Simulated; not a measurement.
# Ru_Mg (−1) in a 54-atom cell of MgO (Fm-3m), part 2 of 2

Wanted: the geometry of Ru_Mg at charge −1 in MgO (Fm-3m), and the states that it brings. We take a cell of 54 host atoms with 1 Mg taken out and 1 Ru put in.

Plane-wave PAW DFT, r2SCAN; relaxation and single points of a defect supercell at fixed charge in a uniform background.

So far: Starting point; Relaxation, r2SCAN.

## 2. Relaxation, r2SCAN (continued)

Level of this step: plane-wave PAW DFT, r2SCAN; relaxation of all atoms of a defect supercell at fixed charge in a uniform background; PAW set soft_1.

The steps of the relaxation:

```
step  energy less that of the first step (eV)  largest force component (eV/Å)
   1                                   0.0000                          4.0588
   2                                  -2.2383                          2.6584
   3                                  -2.7715                          2.0627
   4                                  -3.2613                          0.1717
   5                                  -3.2713                          0.1326
   6                                  -3.2798                          0.0207
   7                                  -3.2798                          0.0207
   8                                  -3.2765                          0.1105
   9                                  -3.2800                          0.0032
```

Relaxation step 8 was tried and not accepted.

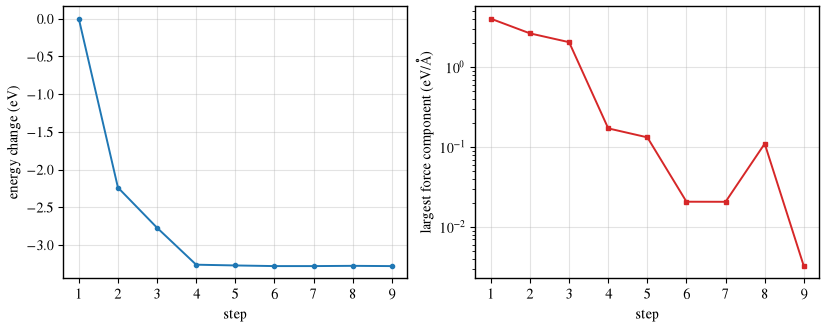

Energy and largest force along the relaxation.

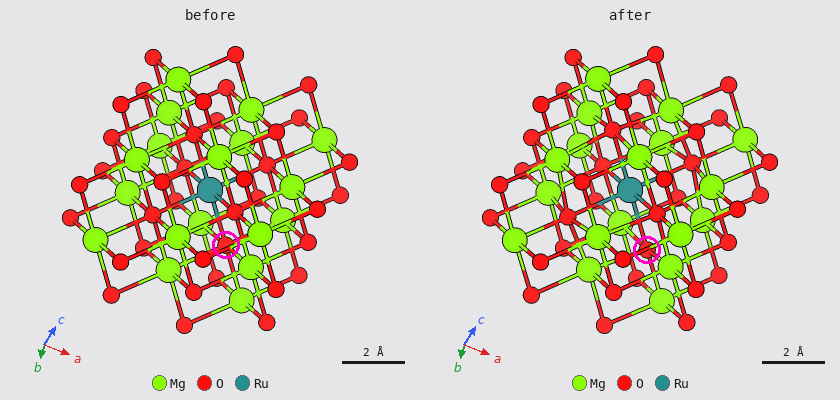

Before and after: the atoms that start within 5 Å of the centre. O50, which moves most, is ringed if it is among them.

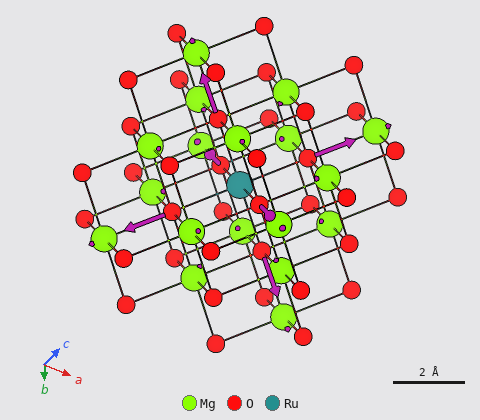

Displacements in the relaxation from the typed sites near the centre, exaggerated, the mean shift taken out; the longest in the cell stands for 0.18 Å.

The atoms that moved most (Å, from the sites as typed, ahead of the random displacement, the mean shift of all atoms taken out):

```csv
atom,dx,dy,dz,length
O50,0.002,0.003,0.182,0.182
O28,-0.003,-0.003,-0.182,0.182
O46,0.003,0.182,0.003,0.182
O32,-0.003,-0.181,-0.003,0.181
O44,-0.180,-0.002,-0.003,0.180
O34,0.180,0.002,0.002,0.180
Mg1,0.000,0.000,0.025,0.025
Mg29,0.000,0.000,-0.025,0.025
```

The largest force component ends at 0.0032 eV/Å, within the tolerance of 0.02 eV/Å. The energy fell by 3.28 eV, counted from the randomly displaced start.

Neighbours of Ru51 at the end:

```
atom  distance (Å)
 O44         2.284
 O34         2.284
 O46         2.285
 O32         2.285
 O50         2.286
 O28         2.286
Mg47         2.954
Mg37         2.954
 Mg9         2.955
Mg13         2.955
Mg21         2.955
Mg35         2.955
Mg15         2.960
Mg33         2.960
Mg49         2.960
Mg53         2.961
```

## 3. Levels and charges at this geometry

The relaxed structure is kept and the sampling changed to a 2×2×2 shifted mesh. This run also reports how far each state near the gap is spread, and the spin density at the nuclei.

The sampling is now a 2×2×2 shifted mesh.

File qm1_M3.point/input.yaml:

```yaml
crystal:
  checkpoint: "../qm1_M3.relax.run"
  host: checkpoint
total_charge: -1
basis:
  ecutwfc: 500
  xc_grid: 2
hamiltonian:
  xc: r2scan
  pseudopotentials: { kind: paw, paw: { folder: soft_1 } }
kpoints:
  mp_grid: { grid: [2, 2, 2], shift: [0.5, 0.5, 0.5] }
magnetization:
  spin_polarized: true
  initial_magnetization: 3
  spin_locking: { lock_magnetization: hard }
scf:
  occupations: { method: fermi_dirac, width: 0.01 }
  max_iter: 80
output:
  forces: true
  eigenvalues: true
  charged_corrections:
    epsilon: 3.24
    static_epsilon: 10.37
    defect_position: [0.666667, 0.666667, 0.333333]
  eigenstates: { localisation: true }
  populations: true
  efg: {}
checkpoint:
  read: "../qm1_M3.relax.run"
  write: "../qm1_M3.point.run"
  compress: false
  write_wavefunctions: false
  write_every: 100000
```

The run is started by

```sh
$ dft run input.yaml --threads 4 --pin off --max-ram 15073MiB --backend cpu --events-out ev --progress --plain --runs-dir out
```

Numbers of over 12 decimals in the logs are rounded to 6 here.

The log of the run:

```text
[...]
crystal.checkpoint: the structure is that of <dir>, a `relax` run, at its step 9: its result, under r2scan at a charge of -1 e; 54 atoms read, 1 with a starting moment; crystal.structure_sha256 for this input is
Ru: output.efg is read without spin–orbit coupling, which moves field gradients at and beside such atoms by some per cent and up to a factor of two; PAW files take it under magnetization.noncollinear and magnetization.spin_orbit
[...]
Crystal: 54 atoms, lattice volume = 502.776 Å³
Basis set: ecut = 500 eV, 12675 PW (Γ), exchange–correlation on 144×144×144 points (8 copies of the dense FFT grid, shifted against one another)
Bands: 275, of which v1, the nominal top of the filled ones, is band 220 counted from 1 (219 counted from 0)
Symmetry: 1 space group operations
[...]
k-points: 4 of 8 (time reversal used)
[...]
Stability of the state it starts from, as read at its close in the collinear treatment: not read, because the mixer in use, unlike msr1, does not test its closes by its own steps (another_mixer); its run was given moments
Starting moments: Σ|m| = 3 μB on 1 of 54 sites; this step starts from the density that it was given
[...]
SCF iter   8: F=-71399.594167 eV  HF=-71399.594167 eV  |F-HF|=9.27e-9  |Δ(HF+E_count)|=   1.75e-7  Δρ=1.92e-6 (↑1.72e-6 ↓1.92e-6)  dr2=3.99e-8  dr2_τ=9.68e-10  dr2_m=8.87e-10  M=3.000 μB ∫|m|=3.156 μB  ethr=2.28e-11  ⟨swp⟩=3.2  Hψ=7390  notcnv=0
SCF 1 converged in 8 iterations: F = -71399.594167 eV  dr2 = 3.99e-8
[...]
this state was not tested for a lower state beside it, because the mixer in use, unlike msr1, does not test its closes by its own steps (another_mixer; see scf.mixing.algorithm and scf.lower_state_search)
SCF converged after 8 iterations
Magnetization: 3.0000 μB (221.0000 up, 218.0000 down)
Absolute magnetization: 3.1542 μB (∫|ρ↑−ρ↓|, with the PAW one-centre terms)
[...]
Per-site moments (μB) at R_I (Å): [(0.00213121, 0.803169), (0.00155059, 0.865805), (-3.6965247264538904e-5, 0.865650), [... 51 left out ...]
Free energy (F): -71399.594167 eV
[...]
Internal energy: -71399.594167 eV  (E = F + TS)
E sigma→0 (E₀):  -71399.594167 eV
Fermi energy:    12.456474 (↑ 13.117008, ↓ 12.230190) eV
[...]
--- Forces (eV/Å), atoms counted from 1 ---
  atom   1  Mg     0.00271144     0.00214123     0.00537324
  atom   2  O     -0.00737796    -0.00747336     0.01008273
  [... 6 atoms left out ...]
  atom   9  Mg     0.00877678    -0.00878635     0.00046409
  [... 3 atoms left out ...]
  atom  13  Mg     0.00933098     0.00030897    -0.01088877
  [... 14 atoms left out ...]
  atom  28  O      0.00571749     0.00363598     0.00285451
  [... 3 atoms left out ...]
  atom  32  O      0.00553253     0.00246588     0.00393000
  [... 1 atom left out ...]
  atom  34  O      0.00174667    -0.00428517    -0.00473413
  [... 9 atoms left out ...]
  atom  44  O     -0.00058461     0.00422361     0.00476243
  [... 1 atom left out ...]
  atom  46  O     -0.00426121    -0.00297613    -0.00417795
  atom  47  Mg     0.00066818    -0.00539241     0.00713619
  [... 2 atoms left out ...]
  atom  50  O     -0.00444995    -0.00402057    -0.00298898
  atom  51  Ru     0.00069903    -0.00038103    -0.00013538
  [... 3 atoms left out ...]
  max |Σ_I F_I| component: 3.62e-2 eV/Å
--- PAW observables at the nuclei: V_zz in 10²¹ V/m², potentials from the cell's mean, atoms counted from 1 ---
  [... 16 lines on atoms farther from the defect left out ...]
  atom   9  Mg V_zz =    -0.373072   η = 0.4744   by run symmetry: allowed
            electrostatic potential = -1105.904483 V   contact ρ = 7811.507653 e/Å³   contact ρ_s (e/Å³): all electrons -0.020429, valence -0.020207
  [... 6 lines on atoms farther from the defect left out ...]
  atom  13  Mg V_zz =    -0.372908   η = 0.4786   by run symmetry: allowed
[...]
atom  28  O  V_zz =    -0.801817   η = 0.2911   by run symmetry: allowed
[...]
atom  32  O  V_zz =    -0.804468   η = 0.2858   by run symmetry: allowed
[...]
atom  34  O  V_zz =    -0.819600   η = 0.2629   by run symmetry: allowed
[...]
atom  44  O  V_zz =    -0.820155   η = 0.2642   by run symmetry: allowed
[...]
atom  46  O  V_zz =    -0.804759   η = 0.2865   by run symmetry: allowed
[...]
atom  47  Mg V_zz =    -0.374735   η = 0.4718   by run symmetry: allowed
[...]
atom  50  O  V_zz =    -0.801839   η = 0.2911   by run symmetry: allowed
[...]
atom  51  Ru V_zz =   +16.890074   η = 0.0376   by run symmetry: allowed
[...]
--- Charged-cell corrections in eV (Makov–Payne, q = -1.000 e, ε = 3.240 of the electrons, 10.370 with the ions) ---
[...]
E_corr1          = +0.807157  (monopole, q²α_M/2εL)
  F Makov-Payne    = n/a  (the rows are of the electrons' constant alone; dft place-levels tells what screens the charge)
[...]
--- Band table (eV; the first three rows and the last of 8) ---
[...]
[... further k-points left out ...]
--- Löwdin populations: 54 sites ---
  site symbol       q [e]    m [muB]
     0     Mg      8.4361     0.0021
     1      O      7.4292     0.0013
  [... 6 atoms left out ...]
     8     Mg      8.4326    -0.0011
  [... 3 atoms left out ...]
    12     Mg      8.4327    -0.0011
  [... 14 atoms left out ...]
    27      O      7.3618     0.0700
  [... 3 atoms left out ...]
    31      O      7.3617     0.0700
  [... 1 atom left out ...]
    33      O      7.3614     0.0704
  [... 9 atoms left out ...]
    43      O      7.3614     0.0704
  [... 1 atom left out ...]
    45      O      7.3617     0.0700
    46     Mg      8.4326    -0.0011
  [... 2 atoms left out ...]
    49      O      7.3618     0.0700
    50     Ru     15.7370     2.5744
  [... 3 atoms left out ...]
  spilling = 0.008574 (of n_electrons = 439.000000)
```

Wall time 2.1 min (4 threads of Arm Neoverse V2, shared host); peak memory 4 GiB; 7.8 min of CPU time.

Reading the cycles: dr2 is the Hartree energy of the density residual (eV), the measure of convergence; HF is the Harris–Foulkes estimate of the energy, which meets the free energy F at convergence.

Under r2SCAN at a 2×2×2 shifted mesh the largest force component on this structure is 0.01 eV/Å.

States next to the filling edge at the first k-point, on the run's own zero (eigenstates.tsv). The participation number counts the atoms that a state is spread over, of 54; bands count from 0.

```csv
spin,band,energy (eV),occupation,participation,largest share on,share
down,212,7.691,1.00,28.9,O2,0.05
down,213,7.691,1.00,28.8,O24,0.05
down,214,8.006,1.00,28.5,O2,0.05
down,215,8.006,1.00,28.4,O24,0.05
down,216,11.702,1.00,1.7,Ru51,0.75
down,217,11.704,1.00,1.7,Ru51,0.75
down,218,12.688,0.00,1.8,Ru51,0.75
down,219,14.101,0.00,53.1,Ru51,0.03
down,220,15.184,0.00,1.8,Ru51,0.74
down,221,15.192,0.00,1.8,Ru51,0.74
down,222,15.974,0.00,48.5,Ru51,0.05
up,215,7.969,1.00,29.5,O24,0.05
up,216,9.839,1.00,1.8,Ru51,0.74
up,217,10.796,1.00,1.7,Ru51,0.76
up,218,10.797,1.00,1.7,Ru51,0.76
up,219,12.208,1.00,2.1,Ru51,0.68
up,220,12.210,1.00,2.1,Ru51,0.68
up,221,14.008,0.00,50.4,Ru51,0.05
up,222,15.823,0.00,39.9,Ru51,0.08
up,223,16.412,0.00,45.9,Ru51,0.05
up,224,16.750,0.00,40.3,Ru51,0.05
up,225,16.750,0.00,40.4,Ru51,0.05
```

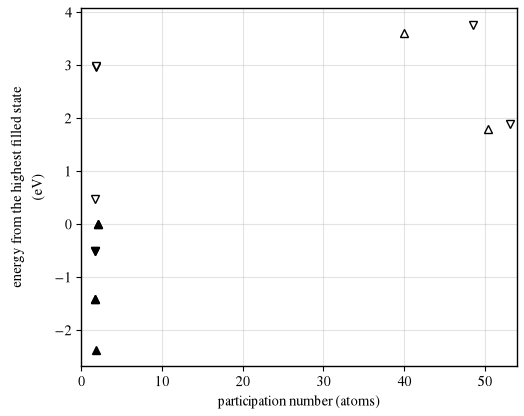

States next to the filling edge at the first k-point: energy against spread. Filled marks are occupied, open marks empty; triangles up and down are the spins.

Under r2SCAN at the first k-point of a 2×2×2 shifted mesh, the highest filled state is spin up, spread over 2 of 54 atoms, and the lowest empty one, 0.48 eV above it, is spin down, spread over 2 of 54 atoms.

Valence electrons by atom (Löwdin), nearest atoms first, with the excess over far atoms of the same element, which can also hold differences between inequivalent host sites (the log counts sites from 0):

```csv
atom,distance from the centre (Å),electrons,excess
Ru51,0.01,15.737,-
O44,2.28,7.361,-0.068
O46,2.28,7.362,-0.068
O50,2.29,7.362,-0.068
O28,2.29,7.362,-0.068
O32,2.29,7.362,-0.068
O34,2.29,7.361,-0.068
Mg9,2.95,8.433,-0.005
```

The largest moments in the atoms' spheres: Ru51 2.14, O44 0.06, O34 0.06, O46 0.06, O32 0.06, O50 0.06 μB.

Contact couplings A = (2/3) μ0 ge μB gN μN ρs / (2S h), for each element's most abundant magnetic isotope:

| atom | isotope | distance from the centre (Å) | contact spin density (e/Å³) | A (MHz) |
| --- | --- | --- | --- | --- |
| Ru51 | 101Ru | 0.01 | -10.4 | 117.9 |
| O28 | 17O | 2.29 | 0.831 | -24.9 |
| O50 | 17O | 2.29 | 0.831 | -24.9 |
| O34 | 17O | 2.29 | 0.831 | -24.9 |
| O32 | 17O | 2.29 | 0.830 | -24.9 |
| O44 | 17O | 2.28 | 0.830 | -24.9 |
| O46 | 17O | 2.28 | 0.830 | -24.9 |
| Mg11 | 25Mg | 4.23 | 0.126 | -1.7 |
| Mg1 | 25Mg | 4.23 | 0.126 | -1.7 |
| Mg19 | 25Mg | 4.23 | 0.126 | -1.7 |

From the caveats of place-levels on the r2SCAN run of this state at a 2×2×2 shifted mesh, each cut to its opening words:

- charge −1 (3 μB): its alignment with the host at atomic sites is doubtful: the cell is too small to show whether the defect's potential has decayed: take a larger one
- charge −1 (3 μB): flagged: stability check not made

## 4. Outcome

```yaml
charge: −1
total_moment: 3.00 μB, locked in the input
energy_over_the_lowest_state_of_this_charge_uncorrected: 0.88 eV
energy_gained_in_the_first_finished_relaxation_of_this_state_as_set_up: 3.28 eV, from the randomly displaced start
largest_displacement_from_the_ideal_sites: 0.18 Å
neighbours_of_ru51: O 2.28, O 2.28, O 2.29, O 2.29, O 2.29, O 2.29 Å
correction_by_place_levels_image_charge_and_alignment_r2scan: -0.14 eV
move_of_ru51_off_its_site: 0.00 Å
highest_filled_state_at_the_first_k_point: spin up, spread over 2 of 54 atoms
lowest_empty_state_at_the_first_k_point: 0.48 eV above it, spin down, spread over 2 of 54 atoms
largest_moment_in_an_atom_s_sphere: 2.14 μB on Ru51
largest_contact_hyperfine_coupling: 118 MHz (101Ru, Ru51)
```

What this shows: At charge −1 the cell relaxes by 3.28 eV from its start (a figure that depends in part on that start) in its first finished relaxation; after the last one (r2SCAN) atoms stand up to 0.18 Å from the ideal sites; at the first k-point the highest filled state is spread over 2 of 54 atoms and the lowest empty one lies 0.48 eV above it. place-levels (r2SCAN) holds charge −1 at 1 μB (lowest) and 3 μB (0.87 eV over the lowest), and puts (0/−1) at 5.22 eV above the valence top, with a gap of 5.68 eV. Another run of this charge, with another spin or start, lies 0.88 eV lower under r2SCAN at a 2×2×2 shifted mesh, so this is not the ground state. The energy fell by 3.280 eV from the randomly displaced start; against the sites as typed, O50 ends farthest off, by 0.18 Å, once the mean shift is taken out. What this leaves open: the images are only 8.9 Å apart; r2SCAN makes the gap too small and tends to spread out bound carriers; spin–orbit coupling, which can matter with heavy atoms, is left out.

[Logs are printed without paths, hosts, clocks, repeated set-up lines and the standing remarks that a program may print on its own settings, such as how far it seeks lower states.]

[Hosts, paths, dates, database ids (printed as entryN), source tags and the programs' standing remarks are cut or masked in the printed files.]

[A defect's name tells the site on which it was built; relaxed atoms can leave that site.]

[For some hosts the program warned that the k-mesh of the response run may be too coarse for force constants and the static dielectric constant; such warnings are not shown here.]
